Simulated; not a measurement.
**Run report: ZnS, single-point calculation**

- system: ZnS (F-43m, 2 atoms in the cell)
- method: DFT, PBE, plane waves, PAW, no spin polarisation

The structure derives from an entry of the Crystallography Open Database.

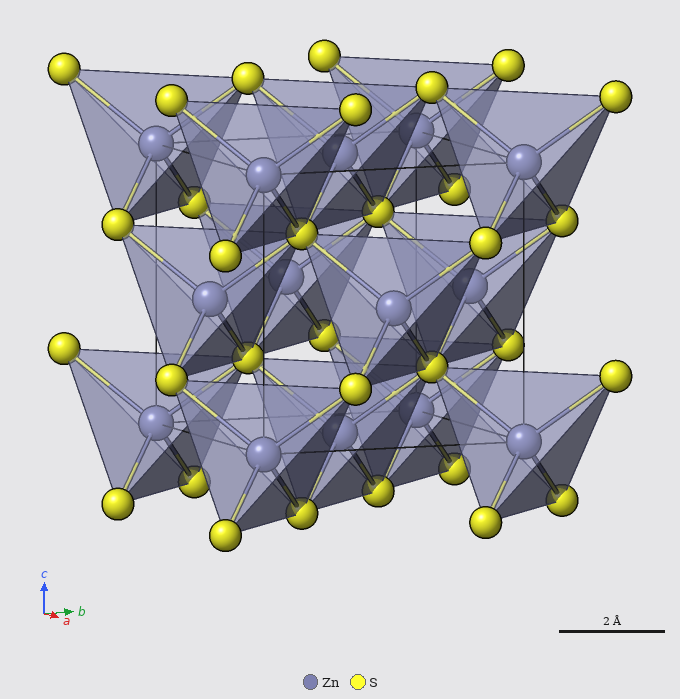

**Figure 1.** The input geometry (polyhedral view of the cell 4 times as large as that of the calculation, set on its symmetry axes, seen slightly off an axis; polyhedra are completed across the faces of the cell). An atom can appear more than once, as a periodic image.

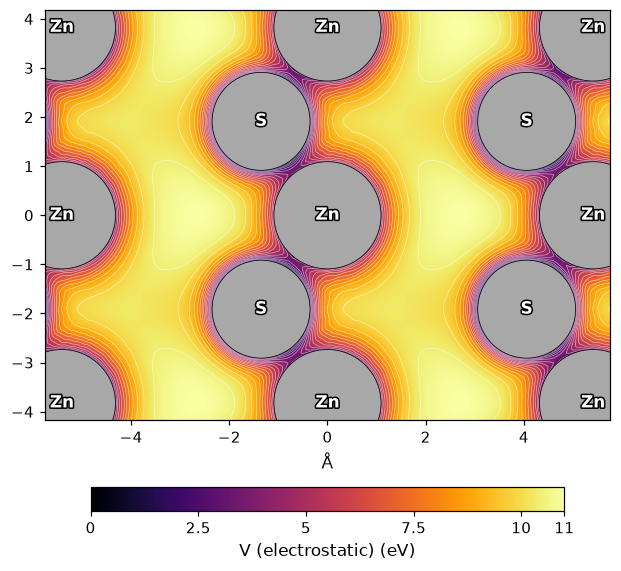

**Figure 2.** Electrostatic potential energy of an electron on the (110) plane of the conventional cell. Grey discs, where drawn, cover atomic cores. The section cuts through Zn and S sites. Outside the cores the potential energy rises away from the atoms and is highest about 2.3 Å from the nearest atoms; outside the discs it spans about 10 eV, and its zero is arbitrary. In a PAW calculation such maps are meaningful between the atoms, not at the nuclei.

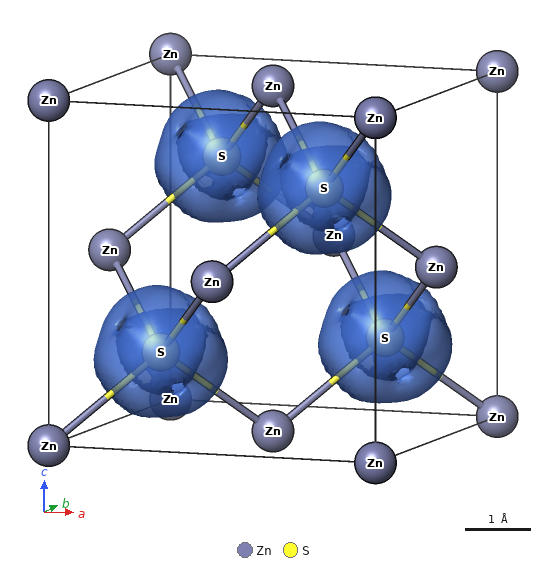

**Figure 3.** Isosurface of the ELF at 0.8 (blue), seen slightly off an axis. Core shells and regions of very low density are left out. Sticks mark near contacts. The outline is the cell set on symmetry axes. Profiles from the grid: Zn–S (2.34 Å): the ELF is about 0.55 at the midpoint.

The input that produced these results follows, with the program's output.

### Input
```yaml
crystal:
  lattice:
    - [0.0, 2.7046490548, 2.7046490548]
    - [2.7046490548, 0.0, 2.7046490548]
    - [2.7046490548, 2.7046490548, 0.0]
  atoms:
    - { symbol: Zn, position: [0.0, 0.0, 0.0] }
    - { symbol: S, position: [0.75, 0.75, 0.75] }
basis:
  ecutwfc: 420
  ecutrho_ratio: 4
kpoints:
  mp_grid: { grid: [12, 12, 12] }
hamiltonian:
  xc: pbe
scf:
  occupations: { method: gaussian, width: 0.05 }
  initial_density: { chi_scale: 0.3 }
output:
  forces: true
  stress: true
  write_density: true
  write_potential: true
  elf: true
  volumetric_format: npy
```

Run as:
```bash
dft run input.yaml --threads 4 --pin off --max-ram 9216MiB --backend cpu --events-out ev --progress --plain --runs-dir out
```

### What the program printed
```
Engine: dft, aarch64-unknown-linux-gnu
Pseudopotentials: kind: paw
Pseudopotential: Zn, paw, valence charge 12, recommended cutoff 420 eV (normal), Zn.paw
Pseudopotential: S, paw, valence charge 6, recommended cutoff 420 eV (normal), S.paw
Functional definition: PBE
  parameter kappa = 0.804
  parameter beta = 0.06672455060314922
  exchange = pbe_x(kappa = kappa, mu = beta*pi^2/3)
  correlation = pbe_c(beta = beta)
Crystal: 2 atoms, lattice volume = 39.570 Å³
Basis set: ecut = 420 eV, 749 PW (Γ), exchange–correlation on 54×54×54 points (8 copies of the dense FFT grid, shifted against one another)
Bands: 13, of which v1, the nominal top of the filled ones, is band 9 counted from 1 (8 counted from 0)
Symmetry: 24 space group operations
Space group: F-43m (ITA 216), of the structure as read, at distance tolerance 3.4e-5 Å
k-points: 72 of 1728 (time reversal used)
Non-local potential: Zn, projectors of the file, l = 0: 2, l = 1: 2, l = 2: 3, l = 3: 1
Non-local potential: S, projectors of the file, l = 0: 2, l = 1: 2, l = 2: 2
PAW form: soft (Blöchl's): semilocal exchange-correlation on the pseudo side does not see the compensation charge
PAW one-centre angular grid: Zn, 590 points (default); XC on 64 Gauss nodes
PAW one-centre angular grid: S, 110 points (default); XC on 64 Gauss nodes
Initial density: superposition of atomic densities (chi_scale 0.3, normalization cell, long waves kept (reshape's long-wave potential 0.00 eV rms))
Initial wavefunctions: pseudopotential atomic-orbital guess
Functional: x = pbe(κ = 0.804, μ = 0.2195149727645171), c = pbe(β = 0.06672455060314922)
SCF iter   1: F=—  HF=-4224.392289 eV  |F-HF|=—  |Δ(HF+E_count)|=         —  Δρ=1.09e-1  dr2=4.15e0  ethr=3.10e-3  ⟨swp⟩=5.2  Hψ=5415  notcnv=0
preconditioner: auto → none  [insulator: Δε(μ)=1.792 eV  Ē_g=14.564 eV  σ=0.050 eV  W_gap=1.00  n_scr=14 (ndim 8)  ℏωp=25.0 eV  f_vac=0.000  D(μ)=0.00/eV (n_scr^D=0)  ε∞_Penn≈4.0]
SCF iter   2: F=—  HF=-4223.083954 eV  |F-HF|=—  |Δ(HF+E_count)|=    1.31e0  Δρ=3.94e-2  dr2=4.25e-1  ethr=3.10e-3  ⟨swp⟩=3.8  Hψ=3056  notcnv=0
SCF iter   3: F=—  HF=-4222.751601 eV  |F-HF|=—  |Δ(HF+E_count)|=   3.32e-1  Δρ=1.65e-2  dr2=7.25e-2  ethr=2.36e-3  ⟨swp⟩=2.2  Hψ=2083  notcnv=0
SCF iter   4: F=—  HF=-4222.728250 eV  |F-HF|=—  |Δ(HF+E_count)|=   2.34e-2  Δρ=5.08e-3  dr2=4.23e-3  ethr=4.03e-4  ⟨swp⟩=2.0  Hψ=2376  notcnv=0
SCF iter   5: F=—  HF=-4222.729765 eV  |F-HF|=—  |Δ(HF+E_count)|=   1.52e-3  Δρ=2.75e-3  dr2=1.30e-3  ethr=2.35e-5  ⟨swp⟩=2.0  Hψ=1315  notcnv=0
SCF iter   6: F=—  HF=-4222.731373 eV  |F-HF|=—  |Δ(HF+E_count)|=   1.61e-3  Δρ=1.24e-3  dr2=3.56e-4  ethr=7.23e-6  ⟨swp⟩=2.0  Hψ=1531  notcnv=0
SCF iter   7: F=—  HF=-4222.731264 eV  |F-HF|=—  |Δ(HF+E_count)|=   1.10e-4  Δρ=3.34e-4  dr2=2.53e-5  ethr=1.98e-6  ⟨swp⟩=2.0  Hψ=1267  notcnv=0
SCF iter   8: F=—  HF=-4222.731265 eV  |F-HF|=—  |Δ(HF+E_count)|=   1.53e-6  Δρ=4.35e-5  dr2=3.94e-7  ethr=1.41e-7  ⟨swp⟩=2.0  Hψ=1317  notcnv=0
SCF iter   9: F=-4222.731265 eV  HF=-4222.731265 eV  |F-HF|=4.41e-9  |Δ(HF+E_count)|=   6.97e-8  Δρ=6.02e-6  dr2=6.27e-9  ethr=5.56e-10  ⟨swp⟩=8.8  Hψ=6895  notcnv=0
SCF 1 converged in 9 iterations: F = -4222.731265 eV  dr2 = 6.27e-9
  greatest PAW one-centre occupation: 0.983 electrons in one spin orbital (limit 2), on the Zn atom at site 0 (counted from 0), in its partial waves of l = 2
SCF converged after 9 iterations
Free energy (F): -4222.731265 eV
Harris-Foulkes:  -4222.731265 eV  (|F-HF|=4.41e-9)
Internal energy: -4222.731265 eV  (E = F + TS)
E sigma→0 (E₀):  -4222.731265 eV
Fermi energy:    6.797359 eV
--- Per-component energies (eV) ---
  E_band       = 4.593169
  E_kinetic    = 238.285037
  E_local      = -2042.829449  (includes V_loc(G=0)·N_el)
  E_nonlocal   = 642.745354
  E_hartree    = 854.137786
  E_xc         = -234.386624
  E_vxc        = -139.533671  (∫ρ·V_xc dr)
  E_paw        = -2428.531334  (= ΣΔE_a)
  E_vpaw       = -402.345167  (= ΣTr[D̂ρ^β])
  E_aug_tail   = -0.000358  (compensation charges beyond the density's cutoff)
  E_ewald      = -1252.151678
  E_smearing   = -0.000000  (= −TS)
  E_closure    = -0.000000  (closes the sum)
  Σ components = -4222.731265   (vs F -4222.731265, Δ=0.00e0)
--- Forces (eV/Å), atoms counted from 1 ---
  atom   1  Zn    -0.00000000     0.00000000    -0.00000000
  atom   2  S      0.00000000    -0.00000000     0.00000000
  max |Σ_I F_I| component: 2.78e-17 eV/Å
--- Stress (GPa, compression-positive) ---
        1.374620       0.000000      -0.000000
       -0.000000       1.374620       0.000000
       -0.000000       0.000000       1.374620
  P = ⅓ Tr σ = 1.3746 GPa (13.746 kbar)
--- Band table (eV; the first three rows and the last of 72) ---
  k-point 0: bands = ["-7.3741", "-0.5749", "-0.5749", "-0.5749", "-0.0780", "-0.0780", "5.7484", "5.7484", "5.7484", "7.8450", "12.1202", "12.1202", "12.1202"]
  k-point 1: bands = ["-7.3216", "-0.5753", "-0.5653", "-0.5653", "-0.0790", "-0.0790", "5.1615", "5.6801", "5.6801", "8.3119", "12.0465", "12.2407", "12.2407"]
  k-point 2: bands = ["-7.1725", "-0.5674", "-0.5399", "-0.5399", "-0.0799", "-0.0799", "4.0695", "5.5036", "5.5036", "8.9549", "12.1019", "12.5180", "12.5180"]
  k-point 71: bands = ["-6.1349", "-0.4420", "-0.2943", "-0.1366", "-0.1155", "0.3187", "1.1745", "3.0143", "3.0476", "11.4381", "11.7586", "13.5940", "13.9425"]
```

### File v_z.tsv
```
# z_ang	v_es[eV]	v_tot[eV]
# format = dft-planar-average/11
# xc	pbe
# density_cutoff_ev	1680
# datasets	Zn=:simpson_from_first_knot:soft	S=:simpson_from_first_knot:soft
# lattice	0.000000000	2.704649055	2.704649055
# lattice	2.704649055	0.000000000	2.704649055
# lattice	2.704649055	2.704649055	0.000000000
# sites	2
# site	30	0.000000000	0.000000000	0.000000000
# site	16	4.056973582	4.056973582	4.056973582
0.000000	-6.344389e-1	-1.258859e1
0.141665	3.825057e-1	-1.105448e1
0.283330	1.414894e0	-9.346883e0
0.424995	2.546673e0	-7.409932e0
0.566659	3.782522e0	-5.275361e0
0.708324	5.083474e0	-3.072793e0
0.849989	6.405206e0	-9.567224e-1
0.991654	7.636025e0	8.198711e-1
1.133319	8.584096e0	1.995064e0
1.274984	9.115392e0	2.583548e0
1.416649	9.325476e0	2.769876e0
1.558314	9.317585e0	2.558379e0
1.699978	9.040562e0	1.908101e0
1.841643	8.391892e0	7.954209e-1
1.983308	7.289016e0	-8.432545e-1
2.124973	5.836512e0	-2.846020e0
2.266638	4.311403e0	-4.915127e0
2.408303	2.989388e0	-6.819635e0
2.549968	1.970642e0	-8.447269e0
2.691632	1.052750e0	-9.926921e0
2.833297	1.795754e-2	-1.140934e1
2.974962	-1.069994e0	-1.284698e1
3.116627	-2.024612e0	-1.409672e1
3.258292	-2.666807e0	-1.495199e1
3.399957	-2.839379e0	-1.523801e1
3.541622	-2.460604e0	-1.487381e1
3.683287	-1.643323e0	-1.392330e1
```

### Key numbers

```csv
quantity,value
outcome,converged
space group (tolerance 0.01 Å),F-43m (216)
electrons treated,18
free energy,−4222.7313 eV
Fermi energy,6.797 eV
gap on the k-point mesh,2.10 eV
pressure,1.37 GPa
largest force (length of the vector),under 0.001 eV/Å
hardware,"4 threads of Arm Neoverse V2, 112 GiB of memory available, shared host"
wall time,1.6 s (CPU time 5.8 s)
peak memory,0.35 GiB
```

Settings chosen away from the usual ones: scf.initial_density.chi_scale = 0.3.
